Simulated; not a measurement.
**Second-order optical response of GaN**

How strongly does GaN double the frequency of light? The cell comes from an older database entry, whose edges can differ from later determinations, mostly by under a per cent.

Program: an electronic-structure code. Level of theory: DFT, PBE, plane-wave PAW, default files, scalar-relativistic, independent-particle optical response without local fields. Results are calculated unless marked as measured.

The database entry behind the starting cell differs from later determinations by our own check (about 0.3 % short, ideal inner coordinate), so it need not match the best structure at ambient conditions.

## Step 1: The starting structure

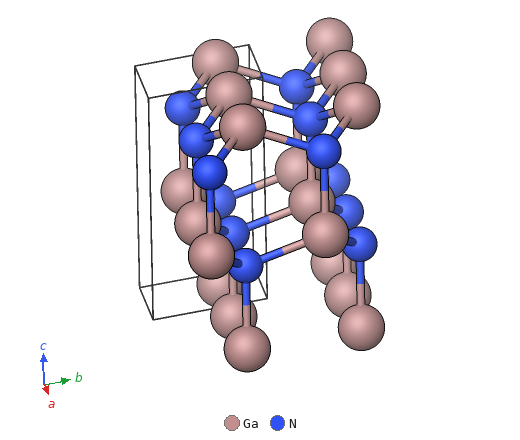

Start, viewed slightly off an axis; gallium pink, nitrogen blue. 3×2×1 cells are drawn. Some periodic images of atoms are drawn too.

## Step 2: Ground state and bands

First the ground state: is it a metal or has it a gap?

This step: DFT, PBE, plane-wave PAW, default files, scalar-relativistic, ground state.

Contents of input.yaml:

```yaml
crystal:
  lattice:
    - [3.18, 0.0, 0.0]
    - [-1.59, 2.753960784, 0.0]
    - [0.0, 0.0, 5.166]
  atoms:
    - { symbol: Ga, position: [0.6666666667, 0.3333333333, 0.5] }
    - { symbol: Ga, position: [0.3333333333, 0.6666666667, 0.0] }
    - { symbol: "N", position: [0.6666666667, 0.3333333333, 0.875] }
    - { symbol: "N", position: [0.3333333333, 0.6666666667, 0.375] }
kpoints:
  mp_grid: { grid: [8, 8, 5] }
  band_path:
    path:
      - [[0.0, 0.0, 0.0], [0.5, 0.0, 0.0], [0.33333333, 0.33333333, 0.0], [0.0, 0.0, 0.0], [0.0, 0.0, 0.5], [0.5, 0.0, 0.5], [0.33333333, 0.33333333, 0.5], [0.0, 0.0, 0.5]]
      - [[0.5, 0.0, 0.5], [0.5, 0.0, 0.0]]
      - [[0.33333333, 0.33333333, 0.0], [0.33333333, 0.33333333, 0.5]]
    npoints: 7
scf:
  occupations: { method: fermi_dirac, width: 0.05 }
  n_extra_bands: 8
hamiltonian:
  xc: pbe
  pseudopotentials: { kind: paw }
output:
  forces: true
  stress: true
  populations: true
  write_bands: true
  write_density: true
  write_potential: true
  elf: true
  volumetric_format: npy
```

The run is started by

```
$ dft run input.yaml --threads 4 --pin off --max-ram 8192MiB --backend cpu --events-out ev --progress --plain --runs-dir out
```

Numbers of over 12 decimals in the logs are rounded to 6 here.

The log of the run:

```text
[...]
Crystal: 4 atoms, lattice volume = 45.242 Å³
Basis set: ecut = 420 eV, 881 PW (Γ), exchange–correlation on 48×48×72 points (8 copies of the dense FFT grid, shifted against one another)
Bands: 26, of which v1, the nominal top of the filled ones, is band 18 counted from 1 (17 counted from 0)
[...]
Space group: P63mc (ITA 186), of the structure as read, at distance tolerance 3.6e-5 Å
k-points: 30 of 320 (time reversal used)
[...]
preconditioner: auto → Resta (q_TF=auto, 2.626 Å⁻¹)  ε∞=4.1  [insulator: Δε(μ)=1.958 eV  Ē_g=18.869 eV  σ=0.050 eV  W_gap=1.00  n_scr=22 (ndim 8)  ℏωp=33.1 eV  f_vac=0.008  D(μ)=0.00/eV (n_scr^D=0)  ε∞_Penn≈4.1]
[...]
SCF 1 converged in 6 iterations: F = -8335.796004 eV  dr2 = 1.32e-8
[...]
SCF converged after 6 iterations
Free energy (F): -8335.796004 eV
[...]
Fermi energy:    10.864224 eV
[...]
```

It took 1.6 s on 4 threads of Arm Neoverse V2, shared host; peak memory 0.36 GiB.

Read-outs, printed or worked out from the files:

- free energy: -8335.7960 eV
- Fermi energy: 10.86 eV
- gap by band count: 1.964 eV
- electrons: 36
- symmetry operations: 12
- pressure: 7.291 GPa
- gap on the k-mesh: 1.964 eV
- volume: 45.24 Å³
- gap on the path: 1.964 eV
- least direct gap on the path: 1.964 eV

There is a gap, 1.96 eV on the path. The cell is left with a pressure of 7.3 GPa and forces up to 0.14 eV/Å, as it stands unrelaxed at this level.

## Step 3: Spectrum

The spectrum is a sum over vertical transitions between filled and empty bands at the fixed density, so many empty bands are needed.

This step: DFT, PBE, plane-wave PAW, default files, scalar-relativistic, independent-particle optical response without local fields.

input.yaml, the sections that differ from step 2:

```yaml
kpoints:
  mp_grid: { grid: [8, 8, 5] }
scf:
  occupations: { method: fixed }
output:
  optics:
    e_range: [0, 20]
    de: 0.05
    sigma: 0.1
    nscf_kmesh: { grid: [12, 12, 6] }
    bands: { spectra_wanted_up_to: 20 }
# crystal, hamiltonian: as in step 2
```

The log of the run:

```text
[...]
Crystal: 4 atoms, lattice volume = 45.242 Å³
Basis set: ecut = 420 eV, 881 PW (Γ)
Bands: 22, of which v1, the nominal top of the filled ones, is band 18 counted from 1 (17 counted from 0)
Symmetry: 12 space group operations
[...]
k-points: 30 of 320 (time reversal used)
[...]
SCF iter   1: F=—  HF=-8335.795231 eV  |F-HF|=—  |Δ(HF+E_count)|=         —  Δρ=8.38e-4  dr2=1.74e-4  ethr=1.77e-3  ⟨swp⟩=4.3  Hψ=2335  notcnv=0  defer=23
[...]
SCF iter   9: F=-8335.795994 eV  HF=-8335.795994 eV  |F-HF|=3.64e-12  |Δ(HF+E_count)|=  2.18e-11  Δρ=7.17e-8  dr2=2.37e-12  ethr=1.00e-12  ⟨swp⟩=3.9  Hψ=1985  notcnv=0
SCF 1 converged in 9 iterations: F = -8335.795994 eV  dr2 = 2.37e-12
[...]
NSCF: frozen V_eff on 76 k-points
output.optics: what the bands over the 44 summed would add to eps1, eps2 and the energy-loss function is held between a lower and an upper bound (7 Lanczos steps). eps1, eps2 and their loss function (loss_summed_bands) are given on every row as the summed bands alone make them. Along an axis, on a row where the two bounds hold the loss function to about 1 % of the greater of itself and 0.5 % of |1/eps|, its cell (loss_completed) is given, with the completed eps1 and eps2 that it is formed of (a cell that is left empty reads nan in the table and null in the record). The two bounds hold it so along every axis on all 401 rows up to 20.000 eV. [rest of the remark cut]
SCF converged after 9 iterations
Free energy (F): -8335.795994 eV
[...]
Internal energy: -8335.795994 eV  (E = F + TS)
E sigma→0 (E₀):  -8335.795994 eV
Fermi energy:    9.852163 eV
[...]
--- Band table (eV; the first three rows and the last of 30) ---
  k-point 0: bands = [... 14 lower, 8.7904, 9.7926, 9.8522, 9.8522, 11.8165, 14.1549, 19.1052, 19.7819]
  k-point 1: bands = [... 14 lower, 8.8872, 8.8872, 9.7463, 9.7463, 12.6957, 14.2294, 18.8385, 19.8261]
  k-point 2: bands = [... 14 lower, 9.1447, 9.1447, 9.4731, 9.4731, 13.8073, 14.2844, 18.4038, 18.6577]
  k-point 29: bands = [... 14 lower, 5.5672, 6.3011, 8.0273, 8.3336, 15.7545, 16.3667, 17.2836, 17.7843]
```

Run time: 35 s. Hardware: 4 threads; peak memory 0.97 GiB.

Reading the cycles: dr2 is the Hartree energy of the density residual (eV), the measure of convergence; HF is the Harris–Foulkes estimate of the energy, which meets the free energy F at convergence.

Numbers from this step:

| Item | Value |
| --- | --- |
| electronic dielectric constant ε∞, mean over x, y and z (by symmetry where fewer were run) | 5.919 |
| absorption onset, first axis (α over 10⁴ cm⁻¹, or the direct gap if that lies higher) | 1.985 eV |
| main peak of Im epsilon, first axis | 7.874 eV |
| photocurrent from vertical transitions in a film 500 nm thick on a perfect mirror (two passes), AM1.5G, no front reflection, all carriers collected | 14.52 mA/cm² |
| least direct gap on the mesh | 1.964 eV |
| bands summed | 44 |
| spectra valid up to | 32.26 eV |
| program's estimate of the k-sum error in Im epsilon | 0.04 % |
| electrons in the f-sum | 16.00 |

The Im ε has structure finer than the step of the table below, so its rows give means over 1 eV, whole bins alone (the curve runs from 0 to 20 eV). Peaks (eV: height): E ∥ x or y 6.6: 8.33, 7.8: 9.03, 9.1: 7.44, 11.0: 7.56; E ∥ z 5.8: 9.70, 7.8: 8.80, 9.8: 6.80, 10.8: 11.1, 11.5: 9.20.

Im ε against photon energy; means over each step:

| photon energy (eV) | E ∥ x or y | E ∥ z |
| --- | --- | --- |
| 1 | 0 | 0 |
| 2 | 0.425 | 0.388 |
| 3 | 1.27 | 1.38 |
| 4 | 1.53 | 1.74 |
| 5 | 2.46 | 2.42 |
| 6 | 6.14 | 7.96 |
| 7 | 6.85 | 7.15 |
| 8 | 7.67 | 6.69 |
| 9 | 6.16 | 4.11 |
| 10 | 5.10 | 4.92 |
| 11 | 6.53 | 8.55 |
| 12 | 5.14 | 5.01 |
| 13 | 2.38 | 1.99 |
| 14 | 1.81 | 1.66 |
| 15 | 1.23 | 1.52 |
| 16 | 0.854 | 0.935 |
| 17 | 0.821 | 0.653 |
| 18 | 0.702 | 0.638 |
| 19 | 0.631 | 0.591 |

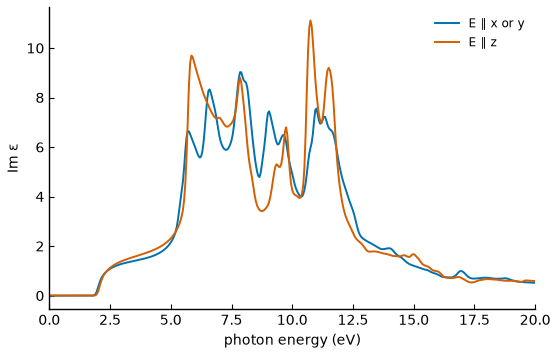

Im ε against photon energy.

## Step 4: Second-order susceptibility

The static χ(2) follows from first-order wave functions by the 2n+1 theorem, local fields included.

This step: DFT, PBE, plane-wave PAW, default files, scalar-relativistic, static second-order response by perturbation theory.

Changes to input.yaml since step 3:

```diff
@@ -17,8 +17,3 @@
   pseudopotentials: { kind: paw }
-output:
-  optics:
-    e_range: [0, 20]
-    de: 0.05
-    sigma: 0.1
-    nscf_kmesh: { grid: [12, 12, 6] }
-    bands: { spectra_wanted_up_to: 20 }
+dielectric:
+  raman: true
```

The log of the run:

```text
[...]
Crystal: 4 atoms, lattice volume = 45.242 Å³
Basis set: ecut = 420 eV, 881 PW (Γ), exchange–correlation on 48×48×72 points (8 copies of the dense FFT grid, shifted against one another)
Bands: 22, of which v1, the nominal top of the filled ones, is band 18 counted from 1 (17 counted from 0)
[...]
k-points: 93 of 320 (irreducible under 2 space group operations, time reversal used)
[...]
SCF 1 converged in 8 iterations: F = -8335.796004 eV  dr2 = 1.89e-11
[...]
DFPT response loops at Γ: preconditioner auto → Resta (q_TF=auto, 2.626 Å⁻¹)  ε∞=5.5 (no band partly filled); β = 1.00, the filter's whole step (`scf.mixing.beta` (0.50) is not read by the response loops at its default; to damp them type it under 1.00, their step now; it binds the ground state too); Broyden in place of MSR1
[...]
Bands: 19, of which v1, the nominal top of the filled ones, is band 18 counted from 1 (17 counted from 0)
k-points: 168
[...]
SCF 1 converged in 7 iterations: F = -8335.794882 eV  dr2 = 9.29e-12
[...]
SCF converged after 8 iterations
Free energy (F): -8335.796004 eV
[...]
Fermi energy:    9.852162 eV
[...]
ε∞ (high-frequency dielectric tensor):
[...]
solved inside a basis spanned on kpoints, on 12×12×8 k-points transformed towards the longest dipole: ε∞ is read to err by 1.7e-2, Z* by 1.5e-2 e (field_mesh: kpoints solves on kpoints); Z* is corrected for what the basis lacks
[...]
```

It took 4.7 min on 4 threads; peak memory 2.2 GiB; 19 min of CPU time.

Read-outs, printed or worked out from the files:

- largest chi(2) component at low energy: 6.538 pm/V

Static second-order susceptibility; symmetry ties some of these components together. Chi2, by row:

| component | χ(2) (pm/V) | d (pm/V) |
| --- | --- | --- |
| xxz | -3.94 | -1.97 |
| yyz | -3.94 | -1.97 |
| zzz | 6.54 | 3.27 |

## Step 5: Results

```
gap on the path                                                                                                                                     : 1.96 eV
least direct gap on the path                                                                                                                        : 1.96 eV
electronic dielectric constant ε∞, mean over x, y and z (by symmetry where fewer were run) (independent particles)                                  : 5.92
absorption onset, first axis (α over 10⁴ cm⁻¹, or the direct gap if that lies higher)                                                               : 1.98 eV
main peak of Im epsilon, first axis                                                                                                                 : 7.87 eV
photocurrent from vertical transitions in a film 500 nm thick on a perfect mirror (two passes), AM1.5G, no front reflection, all carriers collected : 14.5 mA/cm²
largest chi(2) component at low energy (second-order susceptibility)                                                                                : 6.54 pm/V
```

In words: The largest component at low energy is 6.54 pm/V. In the base spectrum excitons and phonon-assisted transitions are missing, and so are local fields; PBE gaps are as a rule too small, which pulls the onset down and ε∞ up. In the base run ε includes the program's bounded estimate of what the bands above those summed add.

[Logs are printed without paths, hosts, clocks, repeated set-up lines and the standing remarks that a program may print on its own settings, such as how far it seeks lower states.]

[Hosts, paths, dates, database ids (printed as entryN), source tags and the programs' standing remarks are cut or masked in the printed files.]
